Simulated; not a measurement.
# LaAl$_{3}$Au: single-point calculation

- system: LaAl$_{3}$Au (I4mm, 5 atoms in the cell)
- method: DFT, PBE, plane waves, PAW, spin-polarised

The structure derives from a Materials Project entry. Figures and captions count atoms from 1; the log counts them from 0 in places.

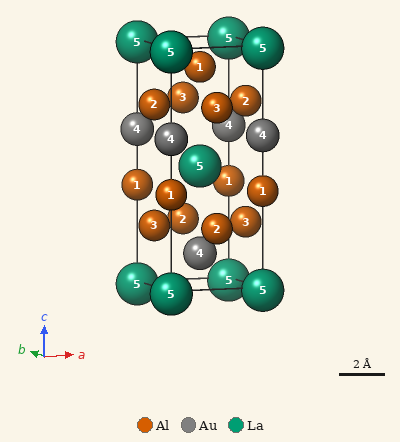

The structure (spheres-only view of the cell 2 times as large as that of the calculation, set on its symmetry axes, seen slightly off an axis; atoms are numbered from 1 in the order of the input). An atom can appear more than once, as a periodic image.

Key numbers

```json
{"quantity": "outcome", "value": "converged"}
{"quantity": "space group (tolerance 0.01 Å)", "value": "I4mm (107)"}
{"quantity": "electrons treated", "value": "39"}
{"quantity": "free energy", "value": "−21015.2541 eV"}
{"quantity": "Fermi energy", "value": "10.716 eV"}
{"quantity": "gap on the k-point mesh", "value": "none (metallic)"}
{"quantity": "net moment of the cell", "value": "0.00 μB"}
{"quantity": "integrated absolute moment", "value": "0.00 μB"}
{"quantity": "pressure", "value": "0.00 GPa"}
{"quantity": "largest force (length of the vector)", "value": "0.004 eV/Å"}
{"quantity": "hardware", "value": "8 threads of Arm Neoverse V1, 24 GiB of memory available, shared host"}
{"quantity": "wall time", "value": "8.9 s (CPU time 66 s)"}
{"quantity": "peak memory", "value": "0.73 GiB"}
```

Settings chosen away from the usual ones: magnetization set to {"spin_polarized": true}. Warnings of the run: spin is on but no starting moments are given. Spin–orbit coupling is left out, which matters for Au.

Input
```yaml
crystal:
  lattice:
    - [-2.1938406936, 2.1938406936, 5.4759134424]
    - [2.1938406936, -2.1938406936, 5.4759134424]
    - [2.1938406936, 2.1938406936, -5.4759134424]
  atoms:
    - { symbol: Al, position: [0.3982232012, 0.3982232012, 0.0] }
    - { symbol: Al, position: [0.2506477327, 0.7506477327, 0.5] }
    - { symbol: Al, position: [0.7506477327, 0.2506477327, 0.5] }
    - { symbol: Au, position: [0.6280736519, 0.6280736519, 0.0] }
    - { symbol: La, position: [0.9884066815, 0.9884066815, 0.0] }
basis:
  ecutwfc: 420
kpoints:
  mp_grid: { grid: [10, 10, 10] }
hamiltonian:
  xc: pbe
scf:
  occupations: { method: gaussian, width: 0.05 }
output:
  forces: true
  eigenvalues: true
  stress: true
magnetization:
  spin_polarized: true
```

Launch command:
```bash
dft run input.yaml --threads 8 --pin off --max-ram 14336MiB --backend cpu --events-out ev --progress --plain --runs-dir out
```

The program's output
```
basis.fft_grid_basis auto: the FFT boxes are laid along the combinations [[1, 0, 1], [0, 1, 1], [0, 0, 1]] of the cell's own vectors, 4.388, 4.388 and 6.294 Å long. The dense box has 30×30×45 points. Along the cell's own vectors, as sized, it would have 45×45×45, 2.25 times as many. Of the 8 symmetry operations that the crystal satisfies within crystal.symmetry.tolerance (time reversal apart; of a slab, those that keep its plane) the dense box along the cell's own vectors carries 8, and the one as laid loses 6 of those. basis.fft_grid_basis: typed keeps the cell's own vectors: state it where this run's energies or levels are differenced outside the engine with another run's, or held beside a run that keeps those vectors.
Engine: dft, aarch64-unknown-linux-gnu
Pseudopotentials: kind: paw
Pseudopotential: Al, paw, valence charge 3, recommended cutoff 420 eV (normal), Al.paw
Pseudopotential: Au, paw, valence charge 19, recommended cutoff 420 eV (normal), Au.paw
Pseudopotential: La, paw, valence charge 11, recommended cutoff 420 eV (normal), La.paw
Functional definition: PBE
  parameter kappa = 0.804
  parameter beta = 0.06672455060314922
  exchange = pbe_x(kappa = kappa, mu = beta*pi^2/3)
  correlation = pbe_c(beta = beta)
Crystal: 5 atoms, lattice volume = 105.421 Å³
Basis set: ecut = 420 eV, 2083 PW (Γ), FFT grids on a1+a3, a2+a3, a3, exchange–correlation on 60×60×90 points (8 copies of the dense FFT grid, shifted against one another)
Bands: 25, of which v1, the nominal top of the filled ones, is band 20 counted from 1 (19 counted from 0)
Symmetry: 8 space group operations
Space group: I4mm (ITA 107), of the structure as read, at distance tolerance 4.7e-5 Å
k-points: 102 of 1000 (time reversal used)
Non-local potential: Al, projectors of the file, l = 0: 2, l = 1: 2, l = 2: 1
Non-local potential: Au, projectors of the file, l = 0: 3, l = 1: 2, l = 2: 2, l = 3: 1
Non-local potential: La, projectors of the file, l = 0: 3, l = 1: 2, l = 2: 2, l = 3: 3
PAW form: soft (Blöchl's): semilocal exchange-correlation on the pseudo side does not see the compensation charge
PAW one-centre angular grid: Al, 110 points (default); XC on 64 Gauss nodes
PAW one-centre angular grid: Au, 590 points (default); XC on 64 Gauss nodes
PAW one-centre angular grid: La, 590 points (default); XC on 64 Gauss nodes
Initial density: superposition of atomic densities (chi_scale 0.1, normalization cell, long waves kept (reshape's long-wave potential 0.00 eV rms))
Initial wavefunctions: pseudopotential atomic-orbital guess
Functional: x = pbe(κ = 0.804, μ = 0.2195149727645171), c = pbe(β = 0.06672455060314922)
SCF iter   1: F=—  HF=-21037.901267 eV  |F-HF|=—  |Δ(HF+E_count)|=         —  Δρ=2.57e-1 (↑2.57e-1 ↓2.57e-1)  dr2=6.28e2  dr2_m=0.00e0  M=0.000 μB ∫|m|=0.000 μB  β_m=0.30  ethr=3.10e-3  ⟨swp⟩=6.2  Hψ=11057  notcnv=0
preconditioner: auto → Kerker (q_TF=auto, 2.312 Å⁻¹)  [metal: Δε(μ)=0.001 eV  Ē_g=5.887 eV  σ=0.050 eV  W_gap=0.01  n_scr=24 (ndim 8)  ℏωp=19.5 eV  f_vac=0.000  D(μ)=30.16/eV (n_scr^D=656)]
spin=Collinear: Kerker preconditioning applied to the charge; magnetization (m = ρ↑ − ρ↓) channel mixes plain (no charge-response kernel on spin).
SCF iter   2: F=—  HF=-21022.131910 eV  |F-HF|=—  |Δ(HF+E_count)|=    1.58e1  Δρ=5.62e-2 (↑5.62e-2 ↓5.62e-2)  dr2=1.51e1  dr2_m=0.00e0  M=0.000 μB ∫|m|=0.000 μB  β_m=0.28  ethr=3.10e-3  ⟨swp⟩=10.0  Hψ=12626  notcnv=0  defer=28
SCF iter   3: F=—  HF=-21019.356338 eV  |F-HF|=—  |Δ(HF+E_count)|=    2.78e0  Δρ=4.22e-2 (↑4.22e-2 ↓4.22e-2)  dr2=8.72e0  dr2_m=0.00e0  M=0.000 μB ∫|m|=0.000 μB  β_m=0.64  ethr=3.10e-3  ⟨swp⟩=3.9  Hψ=5926  notcnv=0  defer=125
SCF iter   4: F=—  HF=-21011.115988 eV  |F-HF|=—  |Δ(HF+E_count)|=    8.24e0  Δρ=6.65e-2 (↑6.65e-2 ↓2.33e-2)  dr2=7.67e0  dr2_m=1.40e0  M=4.542 μB ∫|m|=4.542 μB  ethr=3.10e-3  ⟨swp⟩=6.2  Hψ=9658  notcnv=0  defer=116
Mixer restart at iter 4: flushing history
SCF iter   5: F=—  HF=-21014.517497 eV  |F-HF|=—  |Δ(HF+E_count)|=         —  Δρ=3.85e-2 (↑3.29e-2 ↓3.85e-2)  dr2=3.65e-1  dr2_m=1.21e0  M=0.595 μB ∫|m|=0.673 μB  β_m=0.64  ethr=3.10e-3  ⟨swp⟩=6.7  Hψ=14799  notcnv=0  defer=104
SCF iter   6: F=—  HF=-21015.088145 eV  |F-HF|=—  |Δ(HF+E_count)|=   5.71e-1  Δρ=1.51e-2 (↑1.46e-2 ↓1.51e-2)  dr2=4.43e-2  dr2_m=2.08e-1  M=0.246 μB ∫|m|=0.304 μB  β_m=0.82  ethr=9.36e-4  ⟨swp⟩=4.9  Hψ=11576  notcnv=0  defer=199
SCF iter   7: F=—  HF=-21015.254639 eV  |F-HF|=—  |Δ(HF+E_count)|=   1.66e-1  Δρ=1.93e-3 (↑1.29e-3 ↓1.93e-3)  dr2=1.69e-2  dr2_m=7.59e-4  M=0.012 μB ∫|m|=0.056 μB  β_m=0.76  ethr=1.13e-4  ⟨swp⟩=3.9  Hψ=10340  notcnv=0  defer=258
Mixer restart at iter 7: flushing history
SCF iter   8: F=—  HF=-21015.254595 eV  |F-HF|=—  |Δ(HF+E_count)|=         —  Δρ=4.28e-4 (↑4.28e-4 ↓4.28e-4)  dr2=2.14e-3  dr2_m=0.00e0  M=0.000 μB ∫|m|=0.000 μB  β_m=0.76  ethr=4.33e-5  ⟨swp⟩=9.8  Hψ=11974  notcnv=0  defer=110
SCF iter   9: F=—  HF=-21015.254204 eV  |F-HF|=—  |Δ(HF+E_count)|=   3.91e-4  Δρ=2.10e-4 (↑2.10e-4 ↓2.10e-4)  dr2=6.37e-4  dr2_m=0.00e0  M=0.000 μB ∫|m|=0.000 μB  β_m=0.88  ethr=5.49e-6  ⟨swp⟩=1.7  Hψ=4239  notcnv=0  defer=107
SCF iter  10: F=—  HF=-21015.254086 eV  |F-HF|=—  |Δ(HF+E_count)|=   1.17e-4  Δρ=1.30e-4 (↑1.30e-4 ↓1.30e-4)  dr2=9.31e-5  dr2_m=0.00e0  M=0.000 μB ∫|m|=0.000 μB  β_m=0.77  ethr=1.63e-6  ⟨swp⟩=2.2  Hψ=3573  notcnv=0  defer=108
SCF iter  11: F=—  HF=-21015.254068 eV  |F-HF|=—  |Δ(HF+E_count)|=   1.87e-5  Δρ=1.69e-5 (↑1.69e-5 ↓1.69e-5)  dr2=1.51e-6  dr2_m=0.00e0  M=0.000 μB ∫|m|=0.000 μB  β_m=0.87  ethr=2.39e-7  ⟨swp⟩=2.1  Hψ=4314  notcnv=0  defer=107
SCF iter  12: F=—  HF=-21015.254068 eV  |F-HF|=—  |Δ(HF+E_count)|=   1.18e-7  Δρ=5.45e-6 (↑5.45e-6 ↓5.45e-6)  dr2=1.92e-7  dr2_m=0.00e0  M=0.000 μB ∫|m|=0.000 μB  β_m=0.93  ethr=3.87e-9  ⟨swp⟩=2.5  Hψ=4372  notcnv=0  defer=107
SCF iter  13: F=-21015.254068 eV  HF=-21015.254068 eV  |F-HF|=3.99e-9  |Δ(HF+E_count)|=   2.71e-9  Δρ=1.15e-6 (↑1.15e-6 ↓1.15e-6)  dr2=8.21e-9  dr2_m=0.00e0  M=0.000 μB ∫|m|=0.000 μB  ethr=2.56e-10  ⟨swp⟩=9.2  Hψ=11426  notcnv=0
SCF 1 converged in 13 iterations: F = -21015.254068 eV  dr2 = 8.21e-9
  greatest PAW one-centre occupation: 1.000 electrons in one spin orbital (limit 2), on the Au atom at site 3 (counted from 0), in its partial waves of l = 0
```

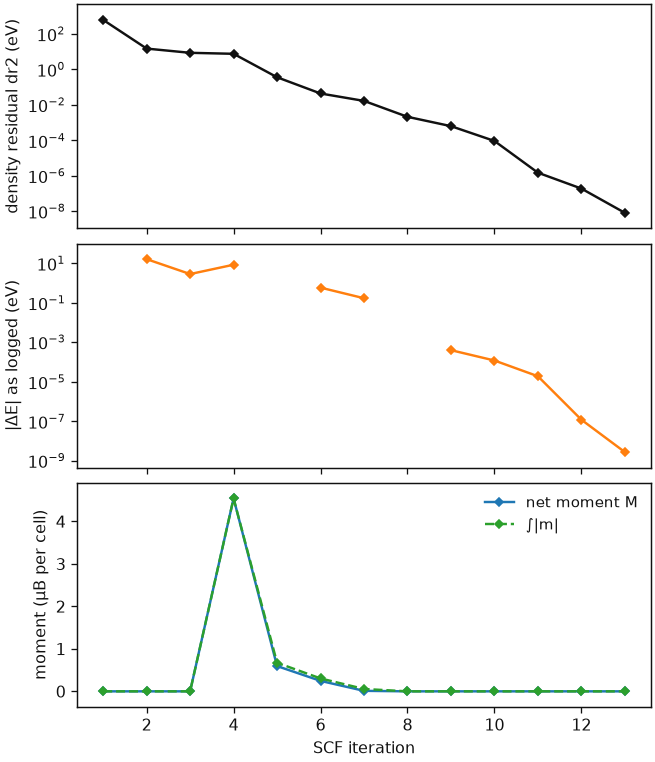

Convergence of the self-consistent field: density residual dr2, size of the energy change and magnetic moment against the SCF iteration. The residual falls at every step. The net moment starts and ends at 0.0 μB per cell, with excursions between 0.0 and 4.5 on the way, and ∫|m| falls to zero.

```
SCF converged after 13 iterations
Magnetization: 0.0000 μB (19.5000 up, 19.5000 down)
Absolute magnetization: 0.0000 μB (∫|ρ↑−ρ↓|)
Spin contamination: 0.0000 ħ² per cell (⟨S²⟩ above its minimum at these occupations)
Per-site moments (μB) at R_I (Å): [(0.0, 1.0383789675021087), (0.0, 1.0609353973419597), (0.0, 1.0609353973419597), (0.0, 1.0383789675021087), (0.0, 1.3430897153097745)]
Free energy (F): -21015.254068 eV
Harris-Foulkes:  -21015.254068 eV  (|F-HF|=3.99e-9)
Internal energy: -21015.253132 eV  (E = F + TS)
E sigma→0 (E₀):  -21015.253600 eV
Entropy (-TS):   -0.000936 eV (-0.187 meV/atom)
Fermi energy:    10.715943 eV
--- Per-component energies (eV) ---
  E_band       = -404.897034
  E_kinetic    = 862.674975
  E_local      = -3602.286916  (includes V_loc(G=0)·N_el)
  E_nonlocal   = 195.846218
  E_hartree    = 1541.430712
  E_xc         = -487.554720
  E_vxc        = -511.065335  (∫ρ·V_xc dr)
  E_paw        = -16522.847735  (= ΣΔE_a)
  E_vpaw       = -432.924630  (= ΣTr[D̂ρ^β])
  E_aug_tail   = 0.001412  (compensation charges beyond the density's cutoff)
  E_ewald      = -3002.517078
  E_smearing   = -0.000936  (= −TS)
  E_closure    = -0.000000  (closes the sum)
  Σ components = -21015.254068   (vs F -21015.254068, Δ=0.00e0)
--- Forces (eV/Å), atoms counted from 1 ---
  atom   1  Al    -0.00000000    -0.00000000     0.00129811
  atom   2  Al    -0.00000000    -0.00000000     0.00105674
  atom   3  Al     0.00000000    -0.00000000     0.00105674
  atom   4  Au     0.00000000     0.00000000    -0.00357833
  atom   5  La     0.00000000     0.00000000     0.00020699
  max |Σ_I F_I| component: 4.03e-5 eV/Å
--- Stress (GPa, compression-positive) ---
        0.003293       0.000000      -0.000000
        0.000000       0.003293      -0.000000
       -0.000000       0.000000       0.001103
  P = ⅓ Tr σ = 0.0026 GPa (0.026 kbar)
--- Band table (eV; the first three rows and the last of 204) ---
  k-point 0 ↑: bands = ["-95.8986", "-47.3318", "-47.2712", "-47.2712", "-21.8709", "-5.6946", "-5.5048", "-5.5048", "1.5403", "4.7785", "4.8818", "5.2113", "5.2113", "5.7003", "7.0700", "7.2812", "9.2616", "9.2616", "9.3682", "11.8885", "11.8885", "12.0186", "12.4095", "12.6937", "12.6937"]
  k-point 1 ↑: bands = ["-95.8986", "-47.3318", "-47.2712", "-47.2712", "-21.8688", "-5.6883", "-5.5310", "-5.5237", "1.7161", "4.7793", "4.8990", "5.1541", "5.2005", "5.6815", "6.9626", "7.3819", "8.4797", "9.4826", "10.0343", "11.0375", "11.6773", "12.4304", "12.4310", "12.6721", "12.6753"]
  k-point 2 ↑: bands = ["-95.8986", "-47.3318", "-47.2713", "-47.2713", "-21.8635", "-5.6736", "-5.5911", "-5.5727", "2.1991", "4.7154", "4.9418", "5.1085", "5.2488", "5.6014", "6.6777", "7.6347", "7.7941", "9.5053", "10.0119", "10.0425", "12.2028", "12.4543", "12.6332", "12.6619", "12.6695"]
  k-point 101 ↓: bands = ["-95.8986", "-47.3318", "-47.2712", "-47.2712", "-21.8705", "-5.7353", "-5.5060", "-5.5060", "2.3964", "4.0233", "4.7214", "5.1099", "5.2440", "5.2440", "5.7091", "9.3772", "9.3772", "9.5091", "11.1403", "11.5291", "11.8383", "11.8383", "12.3629", "12.5246", "12.6230"]
```

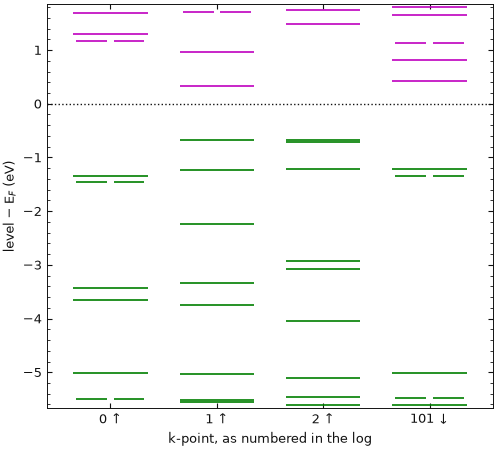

Kohn–Sham levels near the Fermi level (dotted) at the few k-points that the log prints; levels within 0.02 eV of each other stand side by side. The system is metallic on the full mesh.
